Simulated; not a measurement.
# HfIN (layers cut from the bulk crystal): the gap up the ladder of methods, part 2 of 2

Aim: the gap of HfIN (layers cut from the bulk crystal) at several levels of theory on one structure, with the time that each takes.

Density functionals, hybrids and G0W0, plane waves, PAW. Known limits of the many-body steps: not at the basis limit; coarse mesh for a sheet; no spin-orbit coupling.

So far. Step 2 (PBEsol on the 6×6×1 mesh): The gap is indirect, with the least direct gap 1.22 eV higher. Step 3 (PBEsol+SOC on the 6×6×1 mesh): The gap stands −0.42 eV against PBEsol.

## Step 4: HSE06 on the 6×6×1 mesh

The screened hybrid is the usual rung above semilocal functionals: a quarter of exact exchange, cut off beyond a few ångström.

This step: DFT, HSE06, plane waves, PAW; PAW set soft_1.

Input file input.yaml:

```yaml
crystal:
  lattice:
    - [3.6386753935, 0.0, 0.0]
    - [-1.8193376967, 3.1511853269, 0.0]
    - [0.0, 0.0, 57.1]
  atoms:
    - { symbol: I, position: [0.6069530733, 0.3930469267, 0.3513734926] }
    - { symbol: Hf, position: [0.27361974, 0.72638026, 0.3894079724] }
    - { symbol: "N", position: [0.9402864067, 0.0597135933, 0.3963439252] }
    - { symbol: "N", position: [0.27361974, 0.72638026, 0.4267666621] }
    - { symbol: Hf, position: [0.9402864067, 0.0597135933, 0.433697563] }
    - { symbol: I, position: [0.6069530733, 0.3930469267, 0.4716045583] }
    - { symbol: I, position: [0.9402864067, 0.0597135933, 0.5283954417] }
    - { symbol: Hf, position: [0.6069530733, 0.3930469267, 0.566302437] }
    - { symbol: "N", position: [0.27361974, 0.72638026, 0.5732333379] }
    - { symbol: "N", position: [0.6069530733, 0.3930469267, 0.6036560748] }
    - { symbol: Hf, position: [0.27361974, 0.72638026, 0.6105920276] }
    - { symbol: I, position: [0.9402864067, 0.0597135933, 0.6486265074] }
  periodic: [true, true, false]
kpoints:
  mp_grid: { grid: [6, 6, 1] }
  band_path:
    path: [[0.0, 0.0, 0.0], [0.5, 0.0, 0.0], [0.3333333333, 0.3333333333, 0.0]]
    npoints: 1
hamiltonian:
  xc: hse06
  pseudopotentials: { kind: paw, paw: { folder: soft_1 } }
scf:
  occupations: { method: fixed }
  n_extra_bands: 8
output:
  eigenvalues: true
```

On the command line:

```console
dft run input.yaml --threads 2 --pin off --max-ram 92160MiB --backend cuda --events-out ev --progress --plain --runs-dir out --devices 1 --max-vram 13GiB
```

Numbers of over 12 decimals in the logs are rounded to 6 here.

The log of the run:

```text
[...]
GPUs: using 1 of 1 available (devices: 1).
[...]
davidson cushion auto → on  (no smearing: the cushion is to keep the highest requested band from converging to the state above it; pin scf.eigensolver.cushion to override)
[...]
GPU FFT provider: cuFFT
GPU libraries: cuBLAS 13.8.2, cuFFT 12.4.0, cuSOLVER 12.3.4
Crystal: 12 atoms, lattice volume = 654.717 Å³
Basis set: ecut = 420 eV, 12599 PW (Γ)
[...]
k-point 0: bands = [... 92 lower, -5.4825, -5.4825, -5.4229, -5.4229, -2.4971, -2.4147, -2.2179, -2.2179, ... 4 higher]
  k-point 1: bands = [... 92 lower, -6.2038, -6.1387, -5.9755, -5.8701, -2.1178, -2.0456, -1.9541, -1.9242, ... 4 higher]
  k-point 2: bands = [... 92 lower, -6.9057, -6.8420, -6.7524, -6.6316, -1.8124, -1.7075, -1.6996, -1.6299, ... 4 higher]
  k-point 6: bands = [... 92 lower, -8.0527, -7.9341, -6.9810, -6.9810, -3.7110, -3.7110, -2.2577, -2.2577, ... 4 higher]
  the weakly bound empty levels are not read free of the cell's end (exact_exchange)
[key lines of the parts left out:]
Free energy (F): -94513.377152 eV
Fermi energy:    -5.422893 eV
```

It took 3 min on 1 × NVIDIA H100 80GB HBM3 (shared by 6 runs) with 2 threads of AMD EPYC 7R13 (Zen 3), shared host; peak memory 3.1 GiB.

Numbers from this step:

* gap: 1.712 eV
* valence top at: Γ
* conduction bottom at: K
* least direct gap: 2.926 eV
* ionisation potential (top face): 5.423 eV
* electron affinity (top face): 3.711 eV

The gap stands +0.86 eV against PBEsol.

## Step 5: G0W0@PBEsol, 6×6×1 mesh, 779 empty bands, screening to 65 eV, PAW set soft_1 files

G0W0 replaces the xc potential by the self-energy, built once from these orbitals. Only a window of levels is corrected, while the sums run over the empty bands that the input names. This step takes PAW set soft_1 files.

This step: G0W0 on PBEsol, plane waves, PAW; PAW set soft_1.

Edit input.yaml of step 4 so:

```diff
@@ -21,12 +21,13 @@
   mp_grid: { grid: [6, 6, 1] }
-  band_path:
-    path: [[0.0, 0.0, 0.0], [0.5, 0.0, 0.0], [0.3333333333, 0.3333333333, 0.0]]
-    npoints: 1
 hamiltonian:
-  xc: hse06
-  pseudopotentials: { kind: paw, paw: { folder: soft_1 } }
+  xc: pbesol
+  pseudopotentials: { kind: paw, paw: { folder: soft_1 }, xc_functional: pbe }
 scf:
   occupations: { method: fixed }
-  n_extra_bands: 8
-output:
-  eigenvalues: true
+  convergence: { dr2_threshold: 1.0e-10 }
+gw:
+  n_empty_bands: 779
+  ecut_chi: 65.0
+  qp_bands: [v4, c4]
+  qp_kpoints: band_edges
+  screening: { model: contour_deformation }
```

The log of the run:

```text
GPUs: using 1 of 1 available (devices: 1).
[...]
GPU FFT provider: cuFFT
GPU libraries: cuBLAS 13.8.2, cuFFT 12.4.0, cuSOLVER 12.3.4
Crystal: 12 atoms, lattice volume = 654.717 Å³
Basis set: ecut = 420 eV, 12599 PW (Γ)
Bands: 116, of which v1, the nominal top of the filled ones, is band 96 counted from 1 (95 counted from 0)
Symmetry: 12 space group operations
[...]
k-points: 7 of 36
[...]
0   100     -2.7325   -11.1413    -4.5831   -16.6638  0.7845    -1.7780    -1.7931  root
[...]
6    97     -4.0344   -11.4345    -3.6958   -15.9882  0.7923    -3.1663    -3.1766  root
     6    98     -4.0344   -11.4345    -3.6958   -15.9882  0.7923    -3.1663    -3.1766  root
     6    99     -2.7232   -10.5839    -4.4372   -15.9006  0.7886    -1.8297    -1.8438  root
     6   100     -2.7232   -10.5839    -4.4372   -15.9006  0.7886    -1.8297    -1.8438  root
[key lines of the parts left out:]
SCF converged after 18 iterations
Free energy (F): -93656.249231 eV
Fermi energy:    -4.891104 eV
```

The job ended after 1.7 min (1 × NVIDIA H100 80GB HBM3 (shared by 6 runs) with 2 threads; peak memory 3.6 GiB; 2.5 min of CPU time).

This step gave:

```yaml
bands_summed: 875
plane_waves_in_the_screening_matrix: 825
g0w0_gap_on_the_mesh: 2.156 eV
k_of_the_valence_top: 0, 0, 0
k_of_the_conduction_bottom: 0.3333, 0.3333, 0
starting_gap_on_the_mesh: 0.8567 eV
least_direct_g0w0_gap_on_the_computed_points: 3.064 eV
```

The gap on the mesh goes from 0.86 eV to 2.16 eV, a correction of +1.30 eV. Between the two edge states, bare exchange in place of the xc potential would open the gap by 6.63 eV, and correlation takes back 5.33 eV.

## Step 6: The ladder

Times are wall times on 1 × NVIDIA H100 80GB HBM3 (shared by 6 runs) with 2 threads of AMD EPYC 7R13 (Zen 3), shared host, good to a factor of about two. G0W0 rows are gaps on the mesh, lowered by the amount that the mesh misses the start's edges, a rough step that assumes the same correction there, and left as they are where G0W0 moved an edge. Each GW time includes its own self-consistent start, and the row with a band path holds that path's cost.

```tsv
level	mesh	empty bands, cutoff	gap (eV)	least direct gap (eV)	time
PBEsol	6×6×1	-	0.86	2.07	13 s
PBEsol+SOC	6×6×1	-	0.44	1.59	20 s
HSE06	6×6×1	-	1.71	2.93	3 min
G0W0@PBEsol	6×6×1	779, 65 eV	2.16	-	1.7 min
```

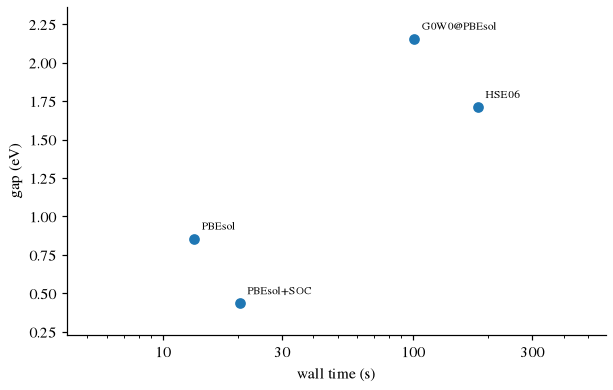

Gap against wall time for each level.

## Step 7: Outcome

```
PBEsol           : 0.86 eV
PBEsol+SOC       : 0.44 eV
HSE06            : 1.71 eV
G0W0@PBEsol      : 2.16 eV (875 bands)
how G0W0 is read : gap on the mesh, lowered by the amount that the mesh misses the start's edges, a rough step that assumes the same correction there
known limits     : not at the basis limit; coarse mesh for a sheet; no spin-orbit coupling
```

**Reading.** No functional comes within 0.25 eV of G0W0@PBEsol. Of the functionals, HSE06 lies nearest G0W0@PBEsol (−0.44 eV). Spin-orbit coupling changes the PBEsol gap by −0.42 eV; only rows marked SOC hold it. Bands and cutoff are finite, so the gap is not at the basis limit. The miss can reach some tenths of an eV and take either sign; the mesh is an error of its own. The mesh in the plane is coarse for a sheet; gap and any exciton binding can still move on denser ones.

[Paths, hosts, dates, memory and timing lines, banners, echoed tables and standing remarks are left out of the program output.]

[Logs are printed without paths, hosts, clocks, repeated set-up lines and the standing remarks that a program may print on its own settings, such as how far it seeks lower states.]

[Runs of the session that timed out or met a known fault of the program may be left out.]

[Cells called generated may have been cut or substituted from an entry of the Crystallography Open Database or the Materials Project.]

[Hosts, paths, dates, database ids (printed as entryN), source tags and the programs' standing remarks are cut or masked in the printed files.]
